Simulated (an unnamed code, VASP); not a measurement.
# CdS in two plane-wave programs, part 2 of 2

Wanted: the spread between two codes on one cell, functional and k mesh.

VASP 6.6.1 and the unnamed code.

So far: Set-up; VASP: band structure, HSE06, spin-orbit coupling.

## Step 3: unnamed code: band structure, HSE06, spin-orbit coupling

Level of this step: the unnamed code beside VASP: Kohn-Sham DFT, plane waves, HSE06, spin-orbit coupling (unnamed code).

The unnamed code runs on its fully relativistic PAW (standard-fr) files.

The same cell, functional, mesh and smearing now go to the unnamed code, which takes its cutoff from its data sets.

Contents of input.yaml:

```yaml
crystal:
  lattice:
    - [0.0, 2.753244, 2.753244]
    - [2.753244, 0.0, 2.753244]
    - [2.753244, 2.753244, 0.0]
  atoms:
    - { symbol: Cd, position: [0.0, 0.0, 0.0] }
    - { symbol: S, position: [0.5, 0.5, 0.5] }
hamiltonian:
  xc: { exchange: pbe, correlation: pbe, exx: { coeff: 0.25, omega: 0.2 } }
  pseudopotentials: { kind: paw_fr }
magnetization:
  noncollinear: true
  spin_orbit: true
kpoints:
  mp_grid: { grid: [5, 5, 5] }
  band_path:
    path:
      - [0.0, 0.0, 0.0]
      - [0.5, 0.0, 0.5]
      - [0.5, 0.22222, 0.72222]
      - [0.40278, 0.34722, 0.75]
      - [0.20833, 0.20833, 0.41667]
      - [0.125, 0.125, 0.25]
      - [0.27778, 0.27778, 0.27778]
      - [0.55556, 0.38889, 0.55556]
      - [0.58333, 0.25, 0.66667]
      - [0.5, 0.30556, 0.69444]
      - [0.48611, 0.48611, 0.52778]
      - [0.625, 0.25, 0.625]
      - [0.5, 0.0, 0.5]
    npoints: 1
scf:
  occupations: { method: gaussian, width: 0.03 }
  n_extra_bands: 14
output:
  forces: true
  stress: true
  eigenvalues: true
  write_density: true
  write_potential: true
  elf: true
  volumetric_format: npy
```

On the command line:

```sh
$ dft run input.yaml --threads 4 --pin off --max-ram 9216MiB --backend cpu --events-out ev --progress --plain --runs-dir out
```

Numbers of over 12 decimals in the logs are rounded to 6 here.

Log:

```text
Warning: output.stress: scf.convergence.dr2_threshold = 1e-7 eV (the SCF's general default) is looser than the 2e-10 eV advised for a printed stress (1e-10 eV for each atom of the cell: 2). What an SCF threshold leaves in a stress goes as its square root, and in the free energy as the threshold itself, and one threshold admits the most on a small cell: [figures from the program's tests cut] Set scf.convergence.dr2_threshold to 2e-10 eV or tighter. The threshold is an SCF's pass mark: one that does not reach it within its budget of iterations ends unconverged, or closes short of it on a stop that the run arms, and scf.convergence.dr2_threshold's page says what that costs each kind of run
Warning: output.stress: scf.exx.energy_threshold = 1e-6 eV is looser than the 2e-8 eV advised for a stress under a hybrid functional (1e-8 eV for each atom of the cell: 2). Every SCF of the exchange loop can meet its threshold on dr2 while the loop round them stops early: no threshold on dr2 bounds what that leaves in the stress. Set scf.exx.energy_threshold to 2e-8 eV or tighter. The threshold is the loop's pass mark: a loop that does not reach it within its budget of cycles ends unconverged, and scf.exx.energy_threshold's page has the law
scf.n_extra_bands = 14 over 26 filled bands (N_el = 26.0): the run solves 40 bands
Engine: dft, aarch64-unknown-linux-gnu
Pseudopotentials: kind: paw_fr
Pseudopotential: Cd, paw_fr, valence charge 20, recommended cutoff 420 eV (normal), Cd.paw#standard-fr
Pseudopotential: S, paw_fr, valence charge 6, recommended cutoff 420 eV (normal), S.paw#standard-fr
Functional definition: unnamed
  parameter a_1 = 0.25
  parameter omega_1 = 0.2/angstrom
  exchange = pbe_x + (-a_1)*pbe_x_sr(omega_1) + a_1*exact_x_sr(omega_1)
  correlation = pbe_c
non-collinear run that drives no moment, with spin-orbit: no starting moment large enough to seed its density (crystal.atoms[].spin), no starting occupations that ask for one, no magnetisation constraint and no magnetic field, so the semilocal B_xc is pinned to zero
Crystal: 2 atoms, lattice volume = 41.741 Å³
Basis set: ecut = 420 eV, 869 PW (Γ), exchange–correlation on 54×54×54 points (8 copies of the dense FFT grid, shifted against one another)
Bands: 40, of which v1, the nominal top of the filled ones, is band 26 counted from 1 (25 counted from 0)
Symmetry: 48 space group operations + 48 with time reversal
Magnetic group: BNS 225.117 (UNI 1619), of the structure as read, at distance tolerance 3.5e-5 Å
k-points: 10 of 125
Projection manifold: j_resolved (fully-relativistic pseudo-atomic orbitals)
Non-local potential: Cd, projectors of the file, l = 0: 3, l = 1: 4, l = 2: 4, l = 3: 2
Non-local potential: S, projectors of the file, l = 0: 2, l = 1: 4, l = 2: 4
PAW form: soft (Blöchl's): semilocal exchange-correlation on the pseudo side does not see the compensation charge
PAW frozen core: Cd, regenerated for the run's functional, and the local potential with it (the file was generated under x = pbe(κ = 0.804, μ = 0.219515), c = pbe(β = 0.066725))
PAW frozen core: S, regenerated for the run's functional, and the local potential with it (the file was generated under x = pbe(κ = 0.804, μ = 0.219515), c = pbe(β = 0.066725))
PAW one-centre angular grid: Cd, 590 points (default); XC on 96 Gauss nodes
PAW one-centre angular grid: S, 110 points (default); XC on 64 Gauss nodes
Initial density: superposition of atomic densities (chi_scale 0.1, normalization cell, long waves kept (reshape's long-wave potential 0.00 eV rms))
Initial wavefunctions: pseudopotential atomic-orbital guess
Functional: x = pbe(κ = 0.804, μ = 0.219515), c = pbe(β = 0.066725), warm-up for x = pbe(κ = 0.804, μ = 0.219515) + 0.25 (exact − pbe) at short range (hse, ω = 0.2 Å⁻¹), c = pbe(β = 0.066725)
SCF iter   1: F=—  HF=-9160.278864 eV  |F-HF|=—  |Δ(HF+E_count)|=         —  Δρ=3.15e-2  dr2=3.13e-1  dr2_m=0.00e0 (ungated)  ethr=1.00e-1  |M|=0.00e0 ∫|m|=0.00e0 μB  |m|>n=0.0e0 m-floor=0.0e0 τ_xc=0.0e0  β_m=0.30  ⟨swp⟩=6.4  Hψ=1376  notcnv=0
preconditioner: auto → none  [insulator: Δε(μ)=0.995 eV  Ē_g=15.202 eV  σ=0.030 eV  W_gap=1.00  n_scr=14 (ndim 8)  ℏωp=24.4 eV  f_vac=0.000  D(μ)=0.00/eV (n_scr^D=0)]
SCF iter   2: F=—  HF=-9160.228360 eV  |F-HF|=—  |Δ(HF+E_count)|=   5.05e-2  Δρ=1.80e-2  dr2=7.98e-2  dr2_m=0.00e0 (ungated)  ethr=1.21e-3  |M|=0.00e0 ∫|m|=0.00e0 μB  |m|>n=0.0e0 m-floor=0.0e0 τ_xc=0.0e0  β_m=0.43  ⟨swp⟩=3.8  Hψ=978  notcnv=0  defer=2
iter 3 solved again at ethr=2.65e-5 eV; its pass at ethr=3.07e-4 eV (dr2=6.89e-3 eV) is discarded
SCF iter   3: F=—  HF=-9160.224707 eV  |F-HF|=—  |Δ(HF+E_count)|=   3.65e-3  Δρ=5.90e-3  dr2=6.91e-3  dr2_m=0.00e0 (ungated)  ethr=2.65e-5  |M|=0.00e0 ∫|m|=0.00e0 μB  |m|>n=0.0e0 m-floor=0.0e0 τ_xc=0.0e0  β_m=0.58  ⟨swp⟩=3.5  Hψ=1676  notcnv=0  defer=6
SCF iter   4: F=—  HF=-9160.226244 eV  |F-HF|=—  |Δ(HF+E_count)|=   1.54e-3  Δρ=1.29e-3  dr2=7.26e-4  dr2_m=0.00e0 (ungated)  ethr=2.65e-5  |M|=0.00e0 ∫|m|=0.00e0 μB  |m|>n=0.0e0 m-floor=0.0e0 τ_xc=0.0e0  β_m=0.48  ⟨swp⟩=3.2  Hψ=872  notcnv=0  defer=4
[...]
Frozen-core exchange: fock
SCF iter   1: F=—  HF=-9160.974923 eV  |F-HF|=—  |Δ(HF+E_count)|=         —  Δρ=7.48e-3  dr2=1.61e-2  dr2_m=0.00e0 (ungated)  ethr=8.90e-7  |M|=0.00e0 ∫|m|=0.00e0 μB  |m|>n=0.0e0 m-floor=0.0e0 τ_xc=0.0e0  β_m=0.30  ⟨swp⟩=6.9  Hψ=1902  notcnv=0
preconditioner: auto → none  [insulator: Δε(μ)=1.686 eV  Ē_g=17.280 eV  σ=0.030 eV  W_gap=1.00  n_scr=14 (ndim 8)  ℏωp=24.4 eV  f_vac=0.004  D(μ)=0.00/eV (n_scr^D=0)]
SCF iter   2: F=—  HF=-9160.971045 eV  |F-HF|=—  |Δ(HF+E_count)|=   3.88e-3  Δρ=1.96e-3  dr2=1.99e-3  dr2_m=0.00e0 (ungated)  ethr=8.90e-7  |M|=0.00e0 ∫|m|=0.00e0 μB  |m|>n=0.0e0 m-floor=0.0e0 τ_xc=0.0e0  β_m=0.42  ⟨swp⟩=4.0  Hψ=1160  notcnv=0
SCF iter   3: F=—  HF=-9160.979530 eV  |F-HF|=—  |Δ(HF+E_count)|=   8.48e-3  Δρ=1.44e-3  dr2=6.06e-4  dr2_m=0.00e0 (ungated)  ethr=8.90e-7  |M|=0.00e0 ∫|m|=0.00e0 μB  |m|>n=0.0e0 m-floor=0.0e0 τ_xc=0.0e0  β_m=0.42  ⟨swp⟩=4.0  Hψ=1192  notcnv=0
SCF iter   4: F=—  HF=-9160.979448 eV  |F-HF|=—  |Δ(HF+E_count)|=   8.12e-5  Δρ=4.44e-4  dr2=6.25e-5  dr2_m=0.00e0 (ungated)  ethr=8.90e-7  |M|=0.00e0 ∫|m|=0.00e0 μB  |m|>n=0.0e0 m-floor=0.0e0 τ_xc=0.0e0  β_m=0.57  ⟨swp⟩=3.0  Hψ=800  notcnv=0
SCF iter   5: F=—  HF=-9160.979606 eV  |F-HF|=—  |Δ(HF+E_count)|=   1.57e-4  Δρ=1.27e-4  dr2=1.00e-5  dr2_m=0.00e0 (ungated)  ethr=1.51e-7  |M|=0.00e0 ∫|m|=0.00e0 μB  |m|>n=0.0e0 m-floor=0.0e0 τ_xc=0.0e0  β_m=0.57  ⟨swp⟩=3.0  Hψ=764  notcnv=0
SCF iter   6: F=-9160.979604 eV  HF=-9160.979604 eV  |F-HF|=4.16e-9  |Δ(HF+E_count)|=   1.89e-6  Δρ=2.74e-5  dr2=3.39e-6  dr2_m=0.00e0 (ungated)  ethr=2.60e-8  |M|=0.00e0 ∫|m|=0.00e0 μB  |m|>n=0.0e0 m-floor=0.0e0 τ_xc=0.0e0  ⟨swp⟩=3.1  Hψ=766  notcnv=0
SCF 2 stopped early in 6 iterations: F = -9160.979604 eV  dr2 = 3.39e-6
hybrid outer 1: dexx = +9.698e-3 eV, tail = 2.64e-5 eV
Projection manifold: j_resolved (fully-relativistic pseudo-atomic orbitals)
Exchange kernel: α = 0.2500, screened, ω = 0.2000 Å⁻¹, Wigner–Seitz truncation, v(0) = 1124.9544 eV·Å³, q-mesh 5×5×5, nearest image of the exchange supercell L = 19.47 Å, pair-density grid 15×15×15, without the augmentation charges, whose exchange is taken in its separable form by FFT convolution over the k-point mesh (sized by the pseudopotential files, 24×24×24 at the most), smooth part of the exact exchange by density-matrix convolution
Frozen-core exchange: fock
SCF iter   1: F=—  HF=-9160.979644 eV  |F-HF|=—  |Δ(HF+E_count)|=         —  Δρ=5.09e-5  dr2=2.78e-7  dr2_m=0.00e0 (ungated)  ethr=5.07e-7  |M|=0.00e0 ∫|m|=0.00e0 μB  |m|>n=0.0e0 m-floor=0.0e0 τ_xc=0.0e0  β_m=0.30  ⟨swp⟩=4.8  Hψ=1014  notcnv=0
preconditioner: auto → none  [insulator: Δε(μ)=1.756 eV  Ē_g=17.240 eV  σ=0.030 eV  W_gap=1.00  n_scr=14 (ndim 8)  ℏωp=24.4 eV  f_vac=0.007  D(μ)=0.00/eV (n_scr^D=0)]
SCF iter   2: F=—  HF=-9160.979644 eV  |F-HF|=—  |Δ(HF+E_count)|=   3.81e-8  Δρ=1.73e-5  dr2=4.14e-8  dr2_m=0.00e0 (ungated)  ethr=1.01e-9  |M|=0.00e0 ∫|m|=0.00e0 μB  |m|>n=0.0e0 m-floor=0.0e0 τ_xc=0.0e0  β_m=0.65  ⟨swp⟩=3.2  Hψ=888  notcnv=0
SCF iter   3: F=—  HF=-9160.979644 eV  |F-HF|=—  |Δ(HF+E_count)|=   1.07e-8  Δρ=4.66e-6  dr2=1.43e-8  dr2_m=0.00e0 (ungated)  ethr=1.04e-10  |M|=0.00e0 ∫|m|=0.00e0 μB  |m|>n=0.0e0 m-floor=0.0e0 τ_xc=0.0e0  β_m=0.81  ⟨swp⟩=3.1  Hψ=746  notcnv=0
SCF iter   4: F=-9160.979644 eV  HF=-9160.979644 eV  |F-HF|=4.35e-10  |Δ(HF+E_count)|=   6.43e-8  Δρ=1.26e-6  dr2=6.72e-10  dr2_m=0.00e0 (ungated)  ethr=1.02e-11  |M|=0.00e0 ∫|m|=0.00e0 μB  |m|>n=0.0e0 m-floor=0.0e0 τ_xc=0.0e0  ⟨swp⟩=4.1  Hψ=1190  notcnv=0  defer=2
SCF 3 converged in 4 iterations: F = -9160.979644 eV  dr2 = 6.72e-10
  Residual-converged pass: ⟨swp⟩=2.0  Hψ=456  notcnv=0  max |occ|·‖R‖ = 2.3e-6 eV (tolerance 2.4e-6 eV)  dr2=6.72e-10  dr2_m=0.00e0 (ungated)  dr2_onsite=4.91e-11  max |Δocc| = 0.0e0
hybrid outer 2: dexx = +2.100e-7 eV, tail = 2.33e-8 eV, Δε = 3.03e-3 eV (about 1.09e-4 eV left of the loop's levels)
NSCF: frozen V_eff on 13 k-points
hybrid SCF converged: 2 outer / 10 inner (+5 warm-up), last move |dexx| = 2.10e-7 eV, tail = 2.33e-8 eV
Magnetization: |M| = 0.0000 μB,  M = (+0.0000, +0.0000, +0.0000) μB
Absolute magnetization: 0.0000 μB (∫|m|)
  site 0: m = (+0.0000, +0.0000, +0.0000) μB, |m| = 0.0000 μB  (R = 1.14 Å)
  site 1: m = (+0.0000, +0.0000, +0.0000) μB, |m| = 0.0000 μB  (R = 1.14 Å)
Free energy (F): -9160.979644 eV
Frozen-core exchange: fock
Harris-Foulkes:  -9160.979644 eV  (|F-HF|=4.35e-10)
Internal energy: -9160.979644 eV  (E = F + TS)
E sigma→0 (E₀):  -9160.979644 eV
Fermi energy:    9.650458 eV
--- Per-component energies (eV) ---
  E_band       = -512.463323
  E_kinetic    = 611.747758
  E_local      = -3571.810782  (includes V_loc(G=0)·N_el)
  E_nonlocal   = 62.023856
  E_hartree    = 1654.900818
  E_xc         = -218.276749
  E_vxc        = -244.878657  (∫ρ·V_xc dr)
  E_exx        = -99.953540  (= α·E_x^exact, valence–valence)
  E_paw        = -4643.237778  (= ΣΔE_a)
  E_vpaw       = -479.440660  (= ΣTr[D̂ρ^β])
  E_aug_tail   = 0.000016  (compensation charges beyond the density's cutoff)
  E_ewald      = -2955.687317
  E_core_change = -0.685926  (= ΣΔE_core)
  E_smearing   = -0.000000  (= −TS)
  E_closure    = -0.000000  (closes the sum)
  Σ components = -9160.979644   (vs F -9160.979644, Δ=0.00e0)
--- Forces (eV/Å), atoms counted from 1 ---
  atom   1  Cd     0.00000000     0.00000000    -0.00000000
  atom   2  S      0.00000000    -0.00000000    -0.00000000
  max |Σ_I F_I| component: 1.16e-27 eV/Å
--- Stress (GPa, compression-positive) ---
       -2.171221      -0.000000      -0.000000
       -0.000000      -2.171221       0.000000
       -0.000000       0.000000      -2.171221
  P = ⅓ Tr σ = -2.1712 GPa (-21.712 kbar)
--- Band table (eV; the first three rows and the last of 10) ---
  k-point 0: bands = [... 22 lower, 8.0840, 8.0840, 8.0840, 8.0840, 10.6212, 10.6212, 19.0740, 19.0740, ... 10 higher]
  k-point 1: bands = [... 22 lower, 8.2258, 8.2258, 8.3000, 8.3000, 12.6298, 12.6298, 17.0623, 17.0623, ... 10 higher]
  k-point 2: bands = [... 22 lower, 8.6575, 8.6575, 8.6933, 8.6933, 13.2900, 13.2900, 15.9209, 15.9209, ... 10 higher]
  k-point 9: bands = [... 22 lower, 5.9130, 5.9130, 6.9002, 6.9002, 13.0151, 13.0151, 16.2657, 16.2657, ... 10 higher]
```

It took 1.7 min on 4 threads of Arm Neoverse V2, shared host; peak memory 1.2 GiB; 6.2 min of CPU time.

Reading the cycles: dr2 is the Hartree energy of the density residual (eV), the measure of convergence; HF is the Harris–Foulkes estimate of the energy, which meets the free energy F at convergence.

## Step 4: Differences

Known differences besides the PAW data sets themselves: spin-orbit coupling enters by fully relativistic files in the unnamed code and inside the spheres in VASP; exact exchange at q = 0 is treated differently, which shows on coarse meshes; VASP keeps PBE cores, the unnamed code makes them for the functional; the data sets hold 26 valence electrons in the unnamed code (fully relativistic PAW (standard-fr) files) and 18 in VASP; the cutoff is 420 eV in the unnamed code and 350 eV in VASP; VASP takes a coarser grid for exact exchange (PRECFOCK = Fast). Total energies have different zeros and are not compared.

Both answers:

```tsv
quantity	unnamed code	VASP	difference
gap over the path points (eV)	1.235	1.209	+0.026
```

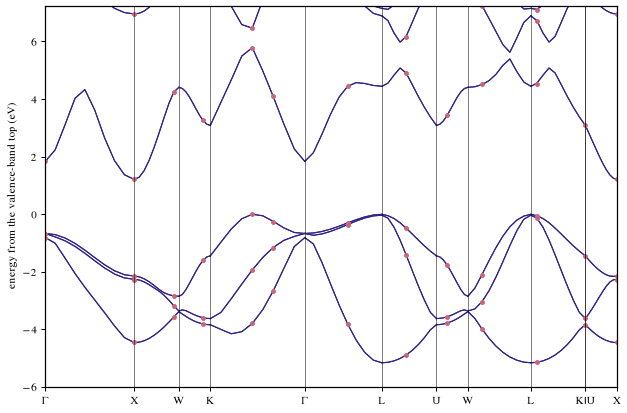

Bands from VASP (lines) and levels from the unnamed code (dots). Dots without a line are higher empty bands that the VASP plot leaves out.

Levels at points of the path, from each program's valence-band top (eV; 8 filled, then empty):

```tsv
k (reciprocal lattice)	unnamed code	VASP
0.000 0.000 0.000	-8.56 -8.56 -0.83 -0.83 -0.68 -0.68 -0.68 -0.68 1.85 1.85 10.31 10.31 10.31 10.31	-8.51 -8.51 -0.81 -0.81 -0.67 -0.67 -0.67 -0.67 1.84 1.84 10.33 10.33 10.33 10.33
0.500 0.000 0.500	-7.73 -7.73 -4.46 -4.46 -2.27 -2.27 -2.15 -2.15 1.24 1.24 6.96 6.96 11.12 11.12	-7.69 -7.69 -4.46 -4.46 -2.26 -2.26 -2.15 -2.15 1.21 1.21 6.96 6.96 11.16 11.16
0.500 0.222 0.722	-7.91 -7.91 -3.56 -3.56 -3.18 -3.18 -2.83 -2.83 4.27 4.27 8.06 8.06 8.42 8.42	-7.87 -7.87 -3.57 -3.57 -3.18 -3.18 -2.84 -2.84 4.25 4.25 8.06 8.06 8.46 8.46
0.403 0.347 0.750	-7.99 -7.99 -3.81 -3.81 -3.59 -3.59 -1.59 -1.59 3.26 3.26 7.67 7.67 9.71 9.71	-7.95 -7.95 -3.82 -3.82 -3.60 -3.60 -1.59 -1.59 3.25 3.25 7.70 7.70 9.74 9.74
0.208 0.208 0.417	-8.45 -8.45 -3.79 -3.79 -1.94 -1.94 0.00 0.00 5.79 5.79 6.47 6.47 7.93 7.93	-8.40 -8.40 -3.80 -3.80 -1.94 -1.94 0.00 0.00 5.79 5.79 6.47 6.47 7.94 7.94
0.125 0.125 0.250	-8.52 -8.52 -2.66 -2.66 -1.16 -1.16 -0.26 -0.26 4.09 4.09 8.45 8.45 8.60 8.60	-8.47 -8.47 -2.66 -2.66 -1.15 -1.15 -0.25 -0.25 4.08 4.08 8.48 8.48 8.63 8.63
0.278 0.278 0.278	-8.52 -8.52 -3.81 -3.81 -0.36 -0.36 -0.31 -0.31 4.45 4.45 7.88 7.88 8.21 8.21	-8.47 -8.47 -3.81 -3.81 -0.36 -0.36 -0.30 -0.30 4.45 4.45 7.91 7.91 8.23 8.23
0.556 0.389 0.556	-8.43 -8.43 -4.88 -4.88 -1.41 -1.41 -0.48 -0.48 4.91 4.91 6.17 6.17 7.90 7.90	-8.38 -8.38 -4.89 -4.89 -1.41 -1.41 -0.48 -0.48 4.91 4.91 6.18 6.18 7.92 7.92
0.583 0.250 0.667	-7.98 -7.98 -3.78 -3.78 -3.56 -3.56 -1.75 -1.75 3.44 3.44 7.71 7.71 9.47 9.47	-7.94 -7.94 -3.79 -3.79 -3.57 -3.57 -1.75 -1.75 3.42 3.42 7.74 7.74 9.48 9.48
0.500 0.306 0.694	-8.04 -8.04 -3.98 -3.98 -3.04 -3.04 -2.10 -2.10 4.52 4.52 7.25 7.25 8.89 8.89	-8.00 -8.00 -3.98 -3.98 -3.04 -3.04 -2.10 -2.10 4.51 4.51 7.26 7.26 8.93 8.93
```

Among the levels compared (up to four filled and three empty ones at each point), filled levels agree within 48 meV and empty ones within 48 meV.

## Step 5: Summary of results

```
difference in gap over the path points (band structure, HSE06, spin-orbit coupling) : 0.026 eV
```

What this shows: The difference in gap over the path points is 0.026 eV (band structure, HSE06, spin-orbit coupling), within the 0.08 eV picked in this series as the mark of a large difference. Differences of this kind measure data sets and numerical settings, not the functional's error against experiment.

[Lines on the potential files, build, host, timing and source positions are cut from VASP's logs without a mark.]

[Logs are printed without paths, hosts, clocks, repeated set-up lines and the standing remarks that a program may print on its own settings, such as how far it seeks lower states.]

[Hosts, paths, dates, database ids (printed as entryN), source tags and the programs' standing remarks are cut or masked in the printed files.]
